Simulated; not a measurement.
## AgBr: optical spectrum from first principles

Wanted: where AgBr starts to absorb, how strongly, and its refractive index. The cell comes from an older database entry, whose edges can differ from later determinations, mostly by under a per cent.

Main program and level: unnamed code; DFT, PBE, plane-wave PAW, default files, scalar-relativistic, independent-particle optical response without local fields.

The database entry behind the starting cell differs from later determinations by our own check (about 0.6 % short of the room-temperature cell), so it need not match the best structure at ambient conditions.

**1. The starting structure**

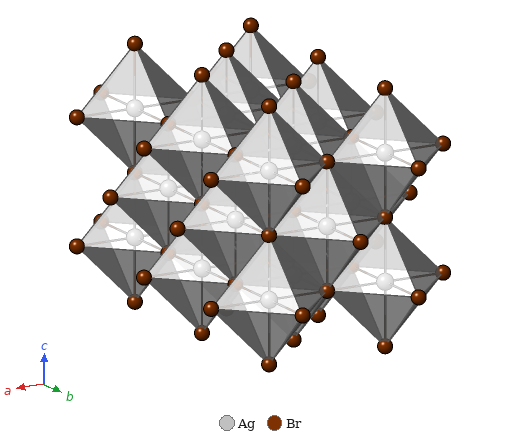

The starting structure, seen from a free direction (silver light grey, bromine brown). 1×2×1 cells are drawn. This picture shows the conventional cell, with its axes. Some periodic images of atoms are drawn too.

**2. Ground state and bands**

First the ground state: is it a metal or has it a gap?

This step: DFT, PBE, plane-wave PAW, default files, scalar-relativistic, ground state.

input.yaml

```yaml
crystal:
  lattice:
    - [0.0, 2.87015, 2.87015]
    - [2.87015, 0.0, 2.87015]
    - [2.87015, 2.87015, 0.0]
  atoms:
    - { symbol: Ag, position: [0.0, 0.0, 0.0] }
    - { symbol: Br, position: [0.5, 0.5, 0.5] }
kpoints:
  mp_grid: { grid: [7, 7, 7] }
  band_path:
    path:
      - [[0.0, 0.0, 0.0], [0.5, 0.0, 0.5], [0.5, 0.25, 0.75], [0.375, 0.375, 0.75], [0.0, 0.0, 0.0], [0.5, 0.5, 0.5], [0.625, 0.25, 0.625], [0.5, 0.25, 0.75], [0.5, 0.5, 0.5], [0.375, 0.375, 0.75]]
      - [[0.625, 0.25, 0.625], [0.5, 0.0, 0.5]]
    npoints: 6
scf:
  occupations: { method: fermi_dirac, width: 0.05 }
  n_extra_bands: 6
hamiltonian:
  xc: pbe
  pseudopotentials: { kind: paw }
output:
  forces: true
  stress: true
  populations: true
  write_bands: true
  write_density: true
  write_potential: true
  elf: true
  volumetric_format: npy
```

On the command line:

```sh
$ dft run input.yaml --threads 4 --pin off --max-ram 8192MiB --backend cpu --events-out ev --progress --plain --runs-dir out
```

Numbers of over 12 decimals in the logs are rounded to 6 here.

What it wrote:

```text
scf.n_extra_bands = 6 over 13 filled bands (N_el = 26.0): the run solves 19 bands
Engine: dft, x86_64-unknown-linux-gnu
Pseudopotentials: kind: paw
Pseudopotential: Ag, paw, valence charge 19, recommended cutoff 420 eV (normal), Ag.paw
Pseudopotential: Br, paw, valence charge 7, recommended cutoff 420 eV (normal), Br.paw
Functional definition: PBE
  parameter kappa = 0.804
  parameter beta = 0.066725
  exchange = pbe_x(kappa = kappa, mu = beta*pi^2/3)
  correlation = pbe_c(beta = beta)
Crystal: 2 atoms, lattice volume = 47.287 Å³
Basis set: ecut = 420 eV, 941 PW (Γ), exchange–correlation on 60×60×60 points (8 copies of the dense FFT grid, shifted against one another)
Bands: 19, of which v1, the nominal top of the filled ones, is band 13 counted from 1 (12 counted from 0)
Symmetry: 48 space group operations
Space group: Fm-3m (ITA 225), of the structure as read, at distance tolerance 3.6e-5 Å
k-points: 20 of 343
Non-local potential: Ag, projectors of the file, l = 0: 3, l = 1: 2, l = 2: 2, l = 3: 1
Non-local potential: Br, projectors of the file, l = 0: 2, l = 1: 2, l = 2: 2
PAW form: soft (Blöchl's): semilocal exchange-correlation on the pseudo side does not see the compensation charge
PAW one-centre angular grid: Ag, 590 points (default); XC on 64 Gauss nodes
PAW one-centre angular grid: Br, 110 points (default); XC on 64 Gauss nodes
Initial density: superposition of atomic densities (neutral atoms: chi_scale 0, normalization atom), corrected by the library's trained network
Initial wavefunctions: pseudopotential atomic-orbital guess
Functional: x = pbe(κ = 0.804, μ = 0.219515), c = pbe(β = 0.066725)
SCF iter   1: F=—  HF=-10374.346955 eV  |F-HF|=—  |Δ(HF+E_count)|=         —  Δρ=3.75e-4  dr2=4.12e-5  ethr=1.77e-3  ⟨swp⟩=5.1  Hψ=1823  notcnv=0  defer=2
preconditioner: auto → none  [insulator: Δε(μ)=0.743 eV  Ē_g=12.472 eV  σ=0.050 eV  W_gap=1.00  n_scr=14 (ndim 8)  ℏωp=22.9 eV  f_vac=0.022  D(μ)=0.00/eV (n_scr^D=0)  ε∞_Penn≈4.4]
SCF iter   2: F=—  HF=-10374.348591 eV  |F-HF|=—  |Δ(HF+E_count)|=   1.64e-3  Δρ=2.32e-4  dr2=1.21e-5  ethr=1.58e-7  ⟨swp⟩=4.3  Hψ=1127  notcnv=0  defer=8
SCF iter   3: F=—  HF=-10374.348615 eV  |F-HF|=—  |Δ(HF+E_count)|=   2.40e-5  Δρ=1.23e-4  dr2=5.19e-6  ethr=4.66e-8  ⟨swp⟩=2.0  Hψ=607  notcnv=0  defer=8
SCF iter   4: F=—  HF=-10374.348618 eV  |F-HF|=—  |Δ(HF+E_count)|=   2.47e-6  Δρ=3.70e-5  dr2=1.90e-7  ethr=1.99e-8  ⟨swp⟩=2.0  Hψ=505  notcnv=0  defer=8
iter 5 did not close the SCF: its close was put off for the readings that it lacked (scf_convergence_deferred on its scf_iter line)
SCF iter   5: F=-10374.348619 eV  HF=-10374.348619 eV  |F-HF|=8.77e-10  |Δ(HF+E_count)|=   1.40e-6  Δρ=6.90e-6  dr2=1.91e-8  ethr=7.30e-10  ⟨swp⟩=2.0  Hψ=532  notcnv=0  defer=8
SCF iter   6: F=-10374.348619 eV  HF=-10374.348619 eV  |F-HF|=1.50e-9  |Δ(HF+E_count)|=   7.01e-9  Δρ=1.53e-6  dr2=7.24e-10  ethr=7.35e-11  ⟨swp⟩=9.6  Hψ=2346  notcnv=0
SCF 1 converged in 6 iterations: F = -10374.348619 eV  dr2 = 7.24e-10
  greatest PAW one-centre occupation: 1.000 electrons in one spin orbital (limit 2), on the Ag atom at site 0 (counted from 0), in its partial waves of l = 0
NSCF: frozen V_eff on 62 k-points
SCF converged after 6 iterations
Free energy (F): -10374.348619 eV
Harris-Foulkes:  -10374.348619 eV  (|F-HF|=1.50e-9)
Internal energy: -10374.348601 eV  (E = F + TS)
E sigma→0 (E₀):  -10374.348610 eV
Entropy (-TS):   -0.000018 eV (-0.009 meV/atom)
Fermi energy:    8.597560 eV
--- Per-component energies (eV) ---
  E_band       = -361.612524
  E_kinetic    = 661.712705
  E_local      = -3325.093441  (includes V_loc(G=0)·N_el)
  E_nonlocal   = 153.892856
  E_hartree    = 1456.081118
  E_xc         = -447.556427
  E_vxc        = -336.078592  (∫ρ·V_xc dr)
  E_paw        = -6152.067218  (= ΣΔE_a)
  E_vpaw       = -428.210358  (= ΣTr[D̂ρ^β])
  E_aug_tail   = 0.000319  (compensation charges beyond the density's cutoff)
  E_ewald      = -2721.318514
  E_smearing   = -0.000018  (= −TS)
  E_closure    = 0.000000  (closes the sum)
  Σ components = -10374.348619   (vs F -10374.348619, Δ=0.00e0)
--- Forces (eV/Å), atoms counted from 1 ---
  atom   1  Ag    -0.00000000     0.00000000    -0.00000000
  atom   2  Br     0.00000000    -0.00000000     0.00000000
  max |Σ_I F_I| component: 6.94e-30 eV/Å
--- Stress (GPa, compression-positive) ---
        2.327725      -0.000000      -0.000000
        0.000000       2.327725       0.000000
        0.000000      -0.000000       2.327725
  P = ⅓ Tr σ = 2.3277 GPa (23.277 kbar)
--- Band table (eV; the first three rows and the last of 20) ---
  k-point 0: bands = [... 9 lower, 5.4100, 6.2732, 6.2732, 6.2732, 8.8803, 18.1311, 18.1311, 18.1311, ... 2 higher]
  k-point 1: bands = [... 9 lower, 5.4654, 5.8989, 6.8418, 6.8418, 9.9241, 16.5539, 17.6007, 17.6007, ... 2 higher]
  k-point 2: bands = [... 9 lower, 5.5937, 5.9227, 7.6200, 7.6200, 11.3996, 15.0947, 16.0860, 16.0860, ... 2 higher]
  k-point 19: bands = [... 9 lower, 5.7749, 5.9968, 6.1176, 6.9163, 11.9007, 14.9099, 16.0706, 16.3319, ... 2 higher]
--- Löwdin populations: 2 sites ---
  site symbol       q [e]
     0     Ag     18.4935
     1     Br      7.4170
  spilling = 0.003442 (of n_electrons = 26.000000)
```

Run time: 1.9 s. Hardware: 4 threads of Intel Xeon Platinum 8375C at 2.90GHz (Ice Lake), shared host; peak memory 0.39 GiB; 3.1 s of CPU time.

This step gave:

* free energy: -10374.3486 eV
* Fermi energy: 8.598 eV
* gap by band count: 0.7453 eV
* electrons: 26
* symmetry operations: 48
* pressure: 2.328 GPa
* volume: 47.29 Å³
* gap on the path: 0.6722 eV
* least direct gap on the path: 2.607 eV

There is a gap, 0.67 eV on the path, so no carriers' term is needed. The cell is left with a pressure of 2.3 GPa, as it stands unrelaxed at this level.

Electronic bands along the path, in eV, zero at the Fermi level; v1 is the highest filled band, c1 the lowest empty one:

```
    point     v4     v3     v2     v1    c1    c2    c3     c4
        Γ  -3.19  -2.32  -2.32  -2.32  0.28  9.53  9.53   9.53
        X  -3.03  -2.78  -2.78  -2.67  1.21  6.67  8.68  10.66
        W  -2.76  -2.68  -2.68  -1.92  3.40  6.76  7.29   7.29
        K  -2.83  -2.61  -2.41  -1.60  2.58  6.44  7.85   8.79
        Γ  -3.19  -2.32  -2.32  -2.32  0.28  9.53  9.53   9.53
        L  -2.88  -2.54  -0.39  -0.39  3.35  6.21  6.38   6.38
        U  -2.83  -2.61  -2.41  -1.60  2.58  6.44  7.85   8.79
        W  -2.76  -2.68  -2.68  -1.92  3.40  6.76  7.29   7.29
        L  -2.88  -2.54  -0.39  -0.39  3.35  6.21  6.38   6.38
        K  -2.83  -2.61  -2.41  -1.60  2.58  6.44  7.85   8.79
jump to U  -2.83  -2.61  -2.41  -1.60  2.58  6.44  7.85   8.79
        X  -3.03  -2.78  -2.78  -2.67  1.21  6.67  8.68  10.66
```

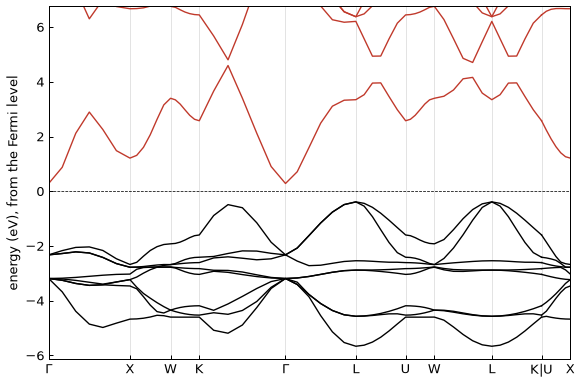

Electronic bands along the path; lines of filled and empty bands in two colours.

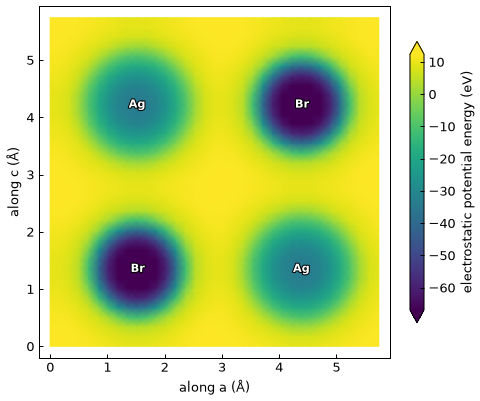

Electrostatic potential energy in the ac plane of the conventional cell at fractional y = 0.000, with atoms of Ag and Br within 0.2 Å of it. With pseudopotentials it is smooth inside the atoms' cores, unlike the true potential. The map starts off the cell's origin, so that atoms lie inside it.

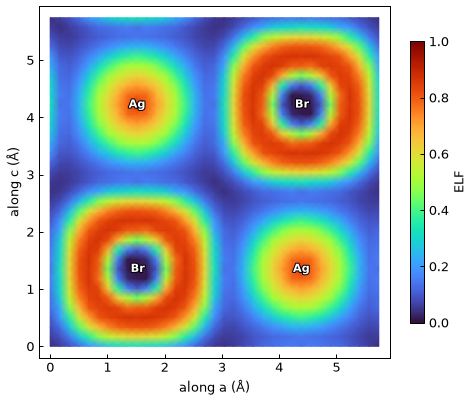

ELF in the ac plane of the conventional cell at fractional y = 0.000, with atoms of Ag and Br within 0.2 Å of it. It is the smooth field of the valence electrons, not physical close to the nuclei. The map starts off the cell's origin, so that atoms lie inside it.

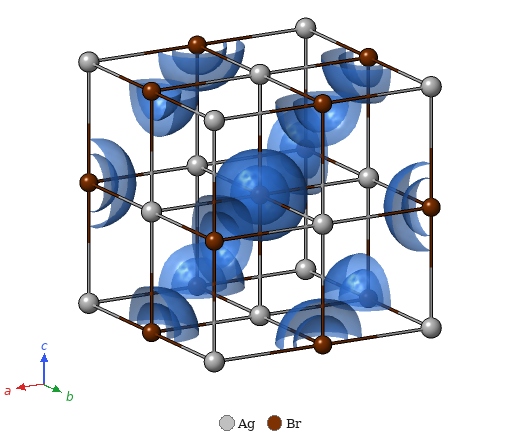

Surface of ELF = 0.79.

**3. Spectrum**

With the density converged, the vertical transitions are summed over the zone.

This step: DFT, PBE, plane-wave PAW, default files, scalar-relativistic, independent-particle optical response without local fields.

input.yaml, the sections that differ from step 2:

```yaml
kpoints:
  mp_grid: { grid: [7, 7, 7] }
scf:
  occupations: { method: fixed }
output:
  optics:
    e_range: [0, 20]
    de: 0.05
    sigma: 0.1
    nscf_kmesh: { grid: [8, 8, 8] }
    bands: { spectra_wanted_up_to: 20 }
# crystal, hamiltonian: as in step 2
```

What it wrote:

```text
[...]
Crystal: 2 atoms, lattice volume = 47.287 Å³
Basis set: ecut = 420 eV, 941 PW (Γ)
Bands: 17, of which v1, the nominal top of the filled ones, is band 13 counted from 1 (12 counted from 0)
Symmetry: 48 space group operations
[...]
k-points: 20 of 343
[...]
SCF iter   1: F=—  HF=-10374.346931 eV  |F-HF|=—  |Δ(HF+E_count)|=         —  Δρ=3.74e-4  dr2=3.98e-5  ethr=1.77e-3  ⟨swp⟩=5.0  Hψ=1409  notcnv=0  defer=36
[...]
SCF iter   7: F=-10374.348644 eV  HF=-10374.348644 eV  |F-HF|=5.46e-12  |Δ(HF+E_count)|=   2.30e-9  Δρ=7.19e-8  dr2=1.25e-12  ethr=1.00e-12  ⟨swp⟩=4.2  Hψ=1453  notcnv=0
SCF 1 converged in 7 iterations: F = -10374.348644 eV  dr2 = 1.25e-12
[...]
NSCF: frozen V_eff on 29 k-points
output.optics: what the bands over the 38 summed would add to eps1, eps2 and the energy-loss function is held between a lower and an upper bound (7 Lanczos steps). eps1, eps2 and their loss function (loss_summed_bands) are given on every row as the summed bands alone make them. Along an axis, on a row where the two bounds hold the loss function to about 1 % of the greater of itself and 0.5 % of |1/eps|, its cell (loss_completed) is given, with the completed eps1 and eps2 that it is formed of (a cell that is left empty reads nan in the table and null in the record). The two bounds hold it so along every axis on all 401 rows up to 20.000 eV. [rest of the remark cut]
SCF converged after 7 iterations
Free energy (F): -10374.348644 eV
[...]
Internal energy: -10374.348644 eV  (E = F + TS)
E sigma→0 (E₀):  -10374.348644 eV
Fermi energy:    8.135042 eV
[...]
--- Band table (eV; the first three rows and the last of 20) ---
  k-point 0: bands = [... 9 lower, 5.4100, 6.2732, 6.2732, 6.2732, 8.8803, 18.1312, 18.1312, 18.1312]
  k-point 1: bands = [... 9 lower, 5.4654, 5.8989, 6.8418, 6.8418, 9.9242, 16.5539, 17.6007, 17.6007]
  k-point 2: bands = [... 9 lower, 5.5937, 5.9227, 7.6200, 7.6200, 11.3996, 15.0948, 16.0860, 16.0860]
  k-point 19: bands = [... 9 lower, 5.7749, 5.9968, 6.1176, 6.9163, 11.9007, 14.9099, 16.0706, 16.3319]
```

Elapsed: 4.3 s, on 4 threads; peak memory 0.69 GiB.

This step gave:

```
electronic dielectric constant ε∞, mean over x, y and z (by symmetry where fewer were run)                                                          : 6.407
absorption onset, first axis (α over 10⁴ cm⁻¹, or the direct gap if that lies higher)                                                               : 2.607 eV
main peak of Im epsilon, first axis                                                                                                                 : 4.490 eV
photocurrent from vertical transitions in a film 500 nm thick on a perfect mirror (two passes), AM1.5G, no front reflection, all carriers collected : 4.934 mA/cm²
least direct gap on the mesh                                                                                                                        : 2.607 eV
bands summed                                                                                                                                        : 38
spectra valid up to                                                                                                                                 : 31.96 eV
program's estimate of the k-sum error in Im epsilon                                                                                                 : 0.12 %
electrons in the f-sum                                                                                                                              : 15.39
```

The Im ε, any direction has structure finer than the step of the table below, so its rows give means over 2 eV, whole bins alone (the curve runs from 0 to 20 eV). Peaks (eV: height): 4.5: 13.3, 7.8: 5.49.

Im ε, any direction against photon energy; means over each step:

```
photon energy (eV)  Im ε, any direction
                 2                0.343
                 4                 7.58
                 6                 4.43
                 8                 4.45
                10                 3.72
                12                 2.08
                14                 1.02
                16                 1.06
                18                 1.05
```

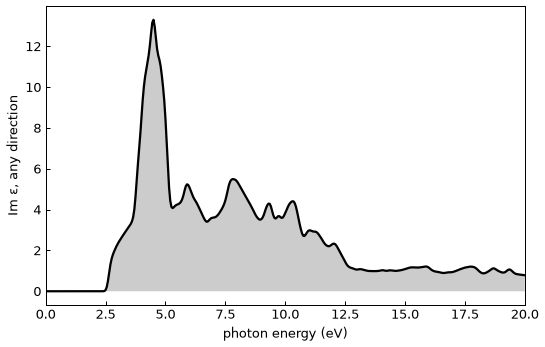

Im ε, any direction against photon energy.

Table of Re ε, any direction by photon energy:

```
photon energy (eV)  Re ε, any direction
                 0                 6.41
                 2                 7.52
                 4                 11.9
                 6                 1.50
                 8                 1.18
                10                0.667
                12               -0.683
                14                0.206
                16                0.272
                18                0.305
                20                0.360
```

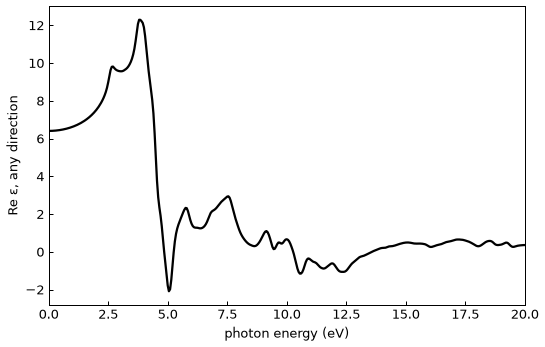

Re ε, any direction, plotted against photon energy.

Values under 1 per cm are given as 1. Absorption coefficient, any direction against photon energy:

```
photon energy (eV)  absorption coefficient, any direction (1/cm)
              0.00                                             1
              1.00                                             1
              2.00                                             1
              3.00                                         1.1e5
              4.00                                         4.8e5
              5.00                                         1.2e6
              6.00                                         8.4e5
              7.00                                         7.1e5
              8.00                                         1.2e6
              9.00                                         1.1e6
             10.00                                         1.3e6
             11.00                                         1.5e6
             12.00                                         1.5e6
             13.00                                         1.1e6
             14.00                                         9.2e5
             15.00                                         9.0e5
             16.00                                         1.1e6
             17.00                                         8.7e5
             18.00                                         1.2e6
             19.00                                         1.1e6
             20.00                                         1.0e6
```

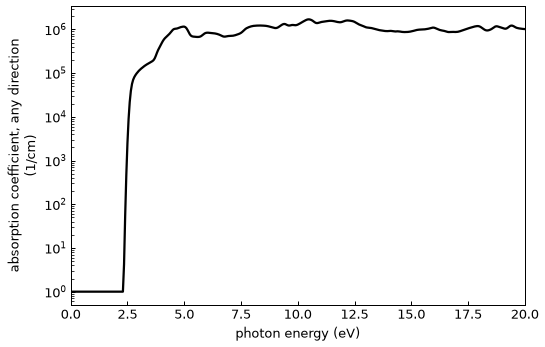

Absorption coefficient, any direction against photon energy.

Table of refractive index n and extinction k by photon energy:

```
photon energy (eV)      n      k
                 0   2.53      0
                 2   2.74      0
                 4   3.64   1.17
                 6   1.85   1.38
                 8   1.83   1.47
                10   1.51   1.27
                12  0.933   1.25
                14  0.790  0.647
                16  0.853  0.675
                18  0.847  0.643
                20  0.782  0.502
```

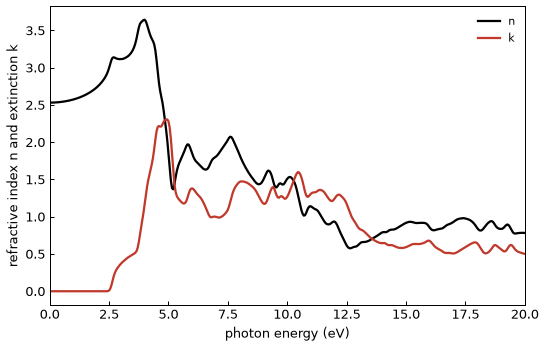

Refractive index n and extinction k, plotted against photon energy.

The loss function −Im 1/ε at q → 0, any direction has structure finer than the step of the table below, so its rows give means over 1 eV, whole bins alone (the curve runs from 0 to 20 eV). Peaks (eV: height): 13.6: 1.01, 16.2: 0.924, 18.1: 0.950.

The loss function −Im 1/ε at q → 0, any direction by energy loss; means over each step:

```
energy loss (eV)  loss function −Im 1/ε at q → 0, any direction
               2                                         2.7e-5
               3                                         0.0205
               4                                         0.0418
               5                                          0.143
               6                                          0.194
               7                                          0.199
               8                                          0.182
               9                                          0.250
              10                                          0.252
              11                                          0.322
              12                                          0.399
              13                                          0.797
              14                                          0.958
              15                                          0.792
              16                                          0.831
              17                                          0.759
              18                                          0.804
              19                                          0.839
```

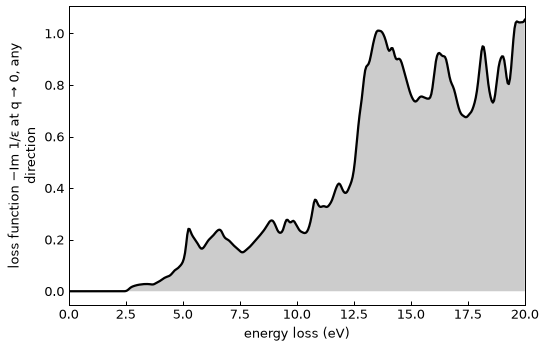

Loss function −Im 1/ε at q → 0, any direction against energy loss.

From ε follow the optical constants at some laser and lamp lines:

```
wavelength (nm)     n      k  R (%)        1/α
           1550  2.56  0.000   19.2  over 1 mm
            800  2.64  0.000   20.3  over 1 mm
            633  2.73  0.000   21.5  over 1 mm
            532  2.87  0.000   23.3  over 1 mm
            405  3.12  0.390   27.1      83 nm
            365  3.19  0.474   28.2      61 nm
            248  1.85  2.282   44.5     8.6 nm
```

Rows near the edge hang on the gap, which this functional as a rule makes too small, and phonon-assisted absorption is left out.

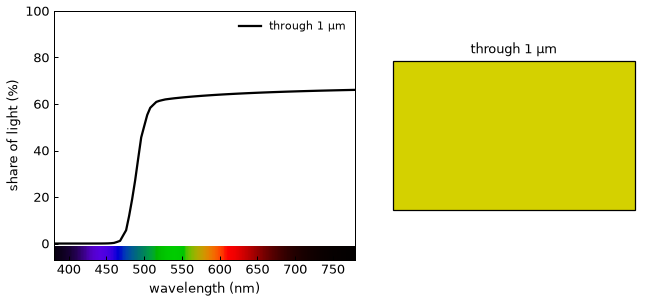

Light through 1 µm across the visible range, with the colour that it makes of daylight (sRGB).

A film 1 µm thick would pass 60 % of daylight and look yellow in transmission (x = 0.429, y = 0.516). A larger true gap would move the edge to shorter wavelengths and change the colour.

The f-sum over the summed bands holds 15.4 of the cell's 26 electrons outside the frozen cores, 10 of which lie in bands more than 12 eV below the Fermi level, whose transitions come at higher energies. Up to 20 eV the strength has a mean oscillator energy of 7.3 eV, well above the main peak, so higher transitions carry much of it.

(Part 1 of 2 ends here.)

[Logs are printed without paths, hosts, clocks, repeated set-up lines and the standing remarks that a program may print on its own settings, such as how far it seeks lower states.]

[Hosts, paths, dates, database ids (printed as entryN), source tags and the programs' standing remarks are cut or masked in the printed files.]
